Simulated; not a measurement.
# Run report: TiCo2, geometry relaxation (part 1 of 3)

The run: geometry relaxation of TiCo2 (Fd-3m, 6 atoms in the cell). Method and program: DFT r2SCAN, scalar-relativistic, plane waves, PAW, spin-polarised.

The structure derives from an entry of the Crystallography Open Database. It belongs to a series of runs on one base structure; here: relaxed kmesh: [10, 10, 10] Gamma-centred. Figures and captions count atoms from 1; the log counts them from 0 in places.

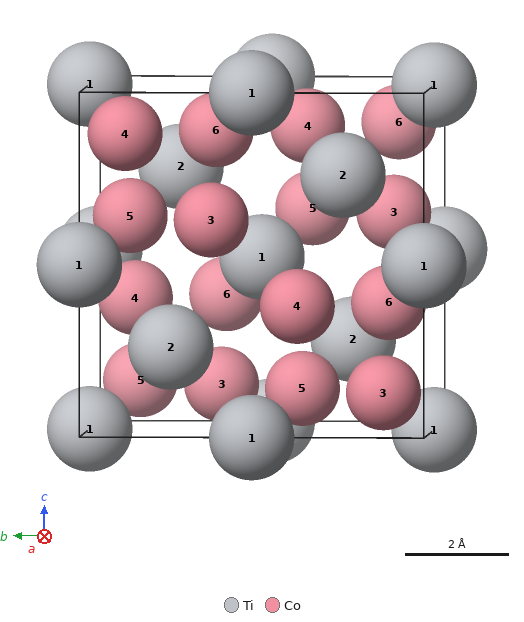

Fig. 1: The input geometry (spheres-only view of the cell 4 times as large as that of the calculation, set on its symmetry axes, seen at an oblique angle; atoms are numbered from 1 in the order of the input). An atom can appear more than once, as a periodic image.

Input file:
```yaml
crystal:
  lattice:
    - [0.0, 3.352, 3.352]
    - [3.352, 0.0, 3.352]
    - [3.352, 3.352, 0.0]
  atoms:
    - { symbol: Ti, position: [0.5, 0.5, 0.5], spin: -0.73 }
    - { symbol: Ti, position: [0.75, 0.75, 0.75], spin: -0.73 }
    - { symbol: Co, position: [0.125, 0.125, 0.125], spin: 1.71 }
    - { symbol: Co, position: [0.625, 0.125, 0.125], spin: 1.71 }
    - { symbol: Co, position: [0.125, 0.125, 0.625], spin: 1.71 }
    - { symbol: Co, position: [0.125, 0.625, 0.125], spin: 1.71 }
basis:
  ecutwfc: 500
kpoints:
  mp_grid: { grid: [10, 10, 10] }
hamiltonian:
  xc: r2scan
scf:
  occupations: { method: gaussian, width: 0.1 }
output:
  forces: true
  stress: true
  eigenvalues: true
  populations: true
  write_density: true
  write_potential: true
  elf: true
  volumetric_format: npy
magnetization:
  spin_polarized: true
relax:
  adjacent_minimum: "off"
  f_tol: 0.01
  max_steps: 60
  cell: { stress_tol: 0.05 }
```

Machine: 1 thread of Intel Xeon @ 2.50GHz (Skylake/Cascade Lake), 189 GiB of memory available, shared host.

Launch command:
```bash
dft run input.yaml --threads 1 --pin off --max-ram 2560MiB --backend cpu --events-out ev --progress --plain --runs-dir out
```

What the program printed:
```
Engine: dft, x86_64-unknown-linux-gnu
Pseudopotentials: kind: paw
Pseudopotential: Ti, paw, valence charge 12, recommended cutoff 500 eV (meta_gga), Ti.paw
Pseudopotential: Co, paw, valence charge 17, recommended cutoff 500 eV (meta_gga), Co.paw
Functional definition: r2SCAN
  parameter k0 = 0.174
  parameter k1 = 0.065
  parameter a1 = 4.9479
  exchange = r2scan_x(k0 = k0, k1 = k1, a1 = a1)
  correlation = r2scan_c
Crystal: 6 atoms, lattice volume = 75.326 Å³
Basis set: ecut = 500 eV, 1917 PW (Γ), exchange–correlation on 144×144×144 points (64 copies of the dense FFT grid, shifted against one another)
Bands: 61, of which v1, the nominal top of the filled ones, is band 46 counted from 1 (45 counted from 0)
Symmetry: 48 space group operations
Space group: Fd-3m (ITA 227), of the structure as read, at distance tolerance 4.2e-5 Å
Magnetic group: BNS 227.128 (UNI 1630), of the structure as read, at distance tolerance 4.2e-5 Å
k-points: 47 of 1000
Non-local potential: Ti, projectors of the file, l = 0: 3, l = 1: 2, l = 2: 3, l = 3: 1
Non-local potential: Co, projectors of the file, l = 0: 3, l = 1: 2, l = 2: 3, l = 3: 1
PAW form: soft (Blöchl's): semilocal exchange-correlation on the pseudo side does not see the compensation charge
PAW frozen core: Ti, regenerated for the run's functional (the file was generated under x = pbe(κ = 0.804, μ = 0.2195149727645171), c = pbe(β = 0.06672455060314922))
PAW frozen core: Co, regenerated for the run's functional (the file was generated under x = pbe(κ = 0.804, μ = 0.2195149727645171), c = pbe(β = 0.06672455060314922))
PAW one-centre angular grid: Ti, 590 points (default); XC on 160 Gauss nodes
PAW one-centre angular grid: Co, 590 points (default); XC on 160 Gauss nodes
Initial density: superposition of atomic densities (chi_scale 0.1, normalization cell)
Starting moments: Σ|m| = 8.3 μB on 6 of 6 sites
Initial wavefunctions: pseudopotential atomic-orbital guess
Functional: x = r2scan, c = r2scan; τ floored in thin density (d = 2e-4 eV/Å³)
SCF iter   1: F=—  HF=-25535.979285 eV  |F-HF|=—  |Δ(HF+E_count)|=         —  Δρ=6.95e-2 (↑3.83e-2 ↓6.95e-2)  dr2=6.63e0  dr2_τ=4.42e-2  dr2_m=2.39e-1  M=4.822 μB ∫|m|=7.890 μB  β_m=1.00  ethr=3.10e-3  ⟨swp⟩=4.8  Hψ=16840  notcnv=0  defer=37
Mixer restart at iter 1: flushing history
preconditioner: auto → Kerker (q_TF=auto, 2.821 Å⁻¹)  [metal: Δε(μ)=0.027 eV  Ē_g=6.112 eV  σ=0.100 eV  W_gap=0.15  n_scr=26 (ndim 8)  ℏωp=28.4 eV  f_vac=0.000  D(μ)=4.74/eV (n_scr^D=58)]
spin=Collinear: Kerker preconditioning applied to the charge; magnetization (m = ρ↑ − ρ↓) channel mixes plain (no charge-response kernel on spin).
SCF iter   2: F=—  HF=-25534.080670 eV  |F-HF|=—  |Δ(HF+E_count)|=    1.90e0  Δρ=2.61e-2 (↑2.43e-2 ↓2.61e-2)  dr2=3.15e0  dr2_τ=2.98e-2  dr2_m=2.66e-2  M=4.605 μB ∫|m|=8.133 μB  β_m=1.00  ethr=3.10e-3  ⟨swp⟩=2.5  Hψ=9967  notcnv=0  defer=563  κ⁻¹=1.0e0(r=1)
SCF iter   3: F=—  HF=-25534.883020 eV  |F-HF|=—  |Δ(HF+E_count)|=   8.02e-1  Δρ=1.90e-2 (↑1.89e-2 ↓1.90e-2)  dr2=2.25e0  dr2_τ=2.59e-3  dr2_m=1.47e-3  M=4.452 μB ∫|m|=8.204 μB  β_m=1.00  ethr=3.10e-3  ⟨swp⟩=2.0  Hψ=6731  notcnv=0  defer=575  κ⁻¹=4.5e-2(r=2)
SCF iter   4: F=—  HF=-25536.196512 eV  |F-HF|=—  |Δ(HF+E_count)|=    1.31e0  Δρ=9.67e-3 (↑8.82e-3 ↓9.67e-3)  dr2=5.63e-1  dr2_τ=2.54e-3  dr2_m=5.63e-4  M=4.198 μB ∫|m|=8.179 μB  β_m=1.00  ethr=2.45e-3  ⟨swp⟩=3.2  Hψ=9626  notcnv=0  defer=578  κ⁻¹=1.5e-2(r=3)
SCF iter   5: F=—  HF=-25536.246883 eV  |F-HF|=—  |Δ(HF+E_count)|=   5.04e-2  Δρ=7.10e-3 (↑6.70e-3 ↓7.10e-3)  dr2=1.49e-1  dr2_τ=2.68e-3  dr2_m=8.25e-4  M=4.151 μB ∫|m|=8.123 μB  β_m=1.00  ethr=6.12e-4  ⟨swp⟩=2.2  Hψ=7520  notcnv=0  defer=539  κ⁻¹=4.9e-3(r=4)
SCF iter   6: F=—  HF=-25536.331825 eV  |F-HF|=—  |Δ(HF+E_count)|=         —  Δρ=5.40e-3 (↑2.73e-3 ↓5.40e-3)  dr2=2.39e-2  dr2_τ=3.02e-4  dr2_m=2.23e-3  M=4.167 μB ∫|m|=8.229 μB  β_m=1.00  ethr=1.62e-4  ⟨swp⟩=2.2  Hψ=10172  notcnv=0  defer=530
Mixer restart at iter 6: flushing history
SCF iter   7: F=—  HF=-25536.339472 eV  |F-HF|=—  |Δ(HF+E_count)|=   7.65e-3  Δρ=5.08e-3 (↑2.37e-3 ↓5.08e-3)  dr2=2.72e-2  dr2_τ=4.27e-4  dr2_m=1.61e-3  M=4.154 μB ∫|m|=8.327 μB  β_m=1.00  ethr=2.60e-5  ⟨swp⟩=1.1  Hψ=5788  notcnv=0  defer=523  κ⁻¹=1.0e0(r=1)
SCF iter   8: F=—  HF=-25536.336538 eV  |F-HF|=—  |Δ(HF+E_count)|=   2.93e-3  Δρ=5.66e-3 (↑2.52e-3 ↓5.66e-3)  dr2=3.06e-2  dr2_τ=5.00e-4  dr2_m=2.22e-3  M=4.157 μB ∫|m|=8.298 μB  β_m=1.00  ethr=2.60e-5  ⟨swp⟩=1.0  Hψ=5734  notcnv=0  defer=523  κ⁻¹=1.4e-1(r=2)
SCF iter   9: F=—  HF=-25536.346899 eV  |F-HF|=—  |Δ(HF+E_count)|=   1.04e-2  Δρ=1.34e-3 (↑9.41e-4 ↓1.34e-3)  dr2=2.79e-3  dr2_τ=3.27e-5  dr2_m=6.52e-5  M=4.145 μB ∫|m|=8.408 μB  β_m=1.00  ethr=2.60e-5  ⟨swp⟩=2.1  Hψ=8763  notcnv=0  defer=523  κ⁻¹=4.2e-4(r=3)
SCF iter  10: F=—  HF=-25536.346974 eV  |F-HF|=—  |Δ(HF+E_count)|=   7.50e-5  Δρ=7.28e-4 (↑5.36e-4 ↓7.28e-4)  dr2=2.70e-4  dr2_τ=1.03e-5  dr2_m=2.50e-5  M=4.143 μB ∫|m|=8.405 μB  β_m=1.00  ethr=3.04e-6  ⟨swp⟩=2.1  Hψ=8111  notcnv=0  defer=510  κ⁻¹=3.3e-4(r=4)
SCF iter  11: F=—  HF=-25536.347301 eV  |F-HF|=—  |Δ(HF+E_count)|=   3.27e-4  Δρ=6.95e-4 (↑3.42e-4 ↓6.95e-4)  dr2=2.10e-4  dr2_τ=5.02e-6  dr2_m=5.02e-5  M=4.141 μB ∫|m|=8.398 μB  β_m=1.00  ethr=2.94e-7  ⟨swp⟩=2.3  Hψ=9185  notcnv=0  defer=511  κ⁻¹=3.3e-4(r=5)
SCF iter  12: F=—  HF=-25536.347967 eV  |F-HF|=—  |Δ(HF+E_count)|=   6.66e-4  Δρ=5.63e-4 (↑1.96e-4 ↓5.63e-4)  dr2=2.93e-4  dr2_τ=1.78e-6  dr2_m=3.12e-5  M=4.139 μB ∫|m|=8.375 μB  β_m=1.00  ethr=2.28e-7  ⟨swp⟩=2.0  Hψ=9154  notcnv=0  defer=513  κ⁻¹=1.1e-4(r=6)
SCF iter  13: F=—  HF=-25536.348002 eV  |F-HF|=—  |Δ(HF+E_count)|=   3.55e-5  Δρ=4.37e-4 (↑1.74e-4 ↓4.37e-4)  dr2=1.47e-4  dr2_τ=1.21e-6  dr2_m=2.06e-5  M=4.138 μB ∫|m|=8.373 μB  β_m=1.00  ethr=2.28e-7  ⟨swp⟩=1.1  Hψ=5872  notcnv=0  defer=513  κ⁻¹=3.3e-5(r=7)
SCF iter  14: F=—  HF=-25536.348208 eV  |F-HF|=—  |Δ(HF+E_count)|=   2.06e-4  Δρ=1.27e-4 (↑1.27e-4 ↓8.65e-5)  dr2=1.73e-5  dr2_τ=5.54e-7  dr2_m=1.17e-6  M=4.135 μB ∫|m|=8.353 μB  β_m=1.00  ethr=1.60e-7  ⟨swp⟩=2.0  Hψ=8973  notcnv=0  defer=513  κ⁻¹=4.1e-6(r=8)
SCF iter  15: F=—  HF=-25536.348228 eV  |F-HF|=—  |Δ(HF+E_count)|=   1.96e-5  Δρ=4.04e-5 (↑3.09e-5 ↓4.04e-5)  dr2=9.09e-7  dr2_τ=3.38e-8  dr2_m=2.47e-7  M=4.137 μB ∫|m|=8.347 μB  β_m=1.00  ethr=1.88e-8  ⟨swp⟩=2.1  Hψ=8518  notcnv=0  defer=509  κ⁻¹=2.3e-6(r=8)
SCF iter  16: F=—  HF=-25536.348229 eV  |F-HF|=—  |Δ(HF+E_count)|=   1.83e-6  Δρ=5.28e-5 (↑3.23e-5 ↓5.28e-5)  dr2=4.40e-6  dr2_τ=2.30e-8  dr2_m=7.96e-8  M=4.137 μB ∫|m|=8.345 μB  β_m=1.00  ethr=9.88e-10  ⟨swp⟩=2.1  Hψ=9204  notcnv=0  defer=509  κ⁻¹=2.1e-6(r=8)
SCF iter  17: F=—  HF=-25536.348231 eV  |F-HF|=—  |Δ(HF+E_count)|=   1.82e-6  Δρ=3.30e-5 (↑2.12e-5 ↓3.30e-5)  dr2=1.79e-6  dr2_τ=1.28e-8  dr2_m=3.79e-8  M=4.138 μB ∫|m|=8.345 μB  β_m=1.00  ethr=9.88e-10  ⟨swp⟩=2.0  Hψ=7684  notcnv=0  defer=509  κ⁻¹=5.0e-6(r=8)
SCF iter  18: F=—  HF=-25536.348232 eV  |F-HF|=—  |Δ(HF+E_count)|=   1.08e-6  Δρ=9.97e-6 (↑9.97e-6 ↓8.82e-6)  dr2=1.01e-7  dr2_τ=2.06e-9  dr2_m=7.67e-9  M=4.138 μB ∫|m|=8.344 μB  β_m=1.00  ethr=9.88e-10  ⟨swp⟩=2.0  Hψ=7845  notcnv=0  defer=509  κ⁻¹=1.9e-5(r=8)
SCF iter  19: F=—  HF=-25536.348233 eV  |F-HF|=—  |Δ(HF+E_count)|=   2.05e-7  Δρ=6.66e-6 (↑5.62e-6 ↓6.66e-6)  dr2=7.02e-8  dr2_τ=6.20e-10  dr2_m=4.94e-10  M=4.138 μB ∫|m|=8.345 μB  β_m=1.00  ethr=1.10e-10  ⟨swp⟩=2.0  Hψ=9797  notcnv=0  defer=509  κ⁻¹=2.1e-5(r=8)
SCF iter  20: F=—  HF=-25536.348233 eV  |F-HF|=—  |Δ(HF+E_count)|=   9.32e-8  Δρ=2.19e-6 (↑1.10e-6 ↓2.19e-6)  dr2=2.37e-9  dr2_τ=8.86e-11  dr2_m=9.75e-10  M=4.137 μB ∫|m|=8.344 μB  β_m=1.00  ethr=7.63e-11  ⟨swp⟩=2.0  Hψ=8954  notcnv=0  defer=509  κ⁻¹=2.4e-6(r=8)
SCF iter  21: F=—  HF=-25536.348233 eV  |F-HF|=—  |Δ(HF+E_count)|=   1.93e-8  Δρ=8.40e-7 (↑8.40e-7 ↓8.11e-7)  dr2=9.06e-10  dr2_τ=1.50e-11  dr2_m=9.25e-11  M=4.137 μB ∫|m|=8.344 μB  β_m=1.00  ethr=2.57e-12  ⟨swp⟩=2.2  Hψ=9972  notcnv=0  defer=509  κ⁻¹=3.3e-7(r=8)
SCF iter  22: F=—  HF=-25536.348233 eV  |F-HF|=—  |Δ(HF+E_count)|=  5.68e-10  Δρ=1.17e-6 (↑5.85e-7 ↓1.17e-6)  dr2=1.31e-9  dr2_τ=1.60e-11  dr2_m=2.23e-10  M=4.137 μB ∫|m|=8.344 μB  β_m=1.00  ethr=1.00e-12  ⟨swp⟩=2.1  Hψ=7849  notcnv=0  defer=509  κ⁻¹=7.5e-7(r=8)
SCF iter  23: F=—  HF=-25536.348233 eV  |F-HF|=—  |Δ(HF+E_count)|=   8.58e-9  Δρ=1.50e-6 (↑4.31e-7 ↓1.50e-6)  dr2=2.23e-9  dr2_τ=1.18e-11  dr2_m=3.23e-10  M=4.138 μB ∫|m|=8.344 μB  β_m=1.00  ethr=1.00e-12  ⟨swp⟩=2.0  Hψ=10126  notcnv=0  defer=509  κ⁻¹=5.7e-7(r=8)
SCF iter  24: F=-25536.348233 eV  HF=-25536.348233 eV  |F-HF|=1.82e-10  |Δ(HF+E_count)|=   3.96e-9  Δρ=3.96e-7 (↑2.73e-7 ↓3.96e-7)  dr2=3.91e-11  dr2_τ=3.84e-12  dr2_m=6.08e-11  M=4.138 μB ∫|m|=8.344 μB  ethr=1.00e-12  ⟨swp⟩=10.9  Hψ=33884  notcnv=0
SCF 1 converged in 24 iterations: F = -25536.348233 eV  dr2 = 3.91e-11
  greatest PAW one-centre occupation: 1.003 electrons in one spin orbital (limit 2), on the Co atom at site 3 (counted from 0), in its partial waves of l = 1
relax step   1: F+E_penalty+E_count = -25536.34823264 eV  Δ(F+E_penalty+E_count) = +0.000e0 eV  max|allowed force component| = 1.542e-18 eV/Å  Δτ_max = 0.0000 Å  P = -1.323 GPa  Ω = 75.326 Å³  (24 SCF iters, dr2 threshold 1.00e-7 eV, accepted)
Crystal: 6 atoms, lattice volume = 74.918 Å³
Initial density: handed on by an earlier stage of this run
Starting moments: Σ|m| = 8.3 μB on 6 of 6 sites; this step starts from the density that it was given
Initial wavefunctions: those handed on with the density
iter 1 solved again at ethr=1.50e-6 eV; its pass at ethr=3.10e-3 eV (dr2=1.38e-3 eV) is discarded
```

The r2SCAN cell relaxation behind this (6 atoms in its input) took 11 min of wall time on one thread of Intel Xeon at 2.5 GHz (Skylake/Cascade Lake). The machine was shared, and the program was a development build.
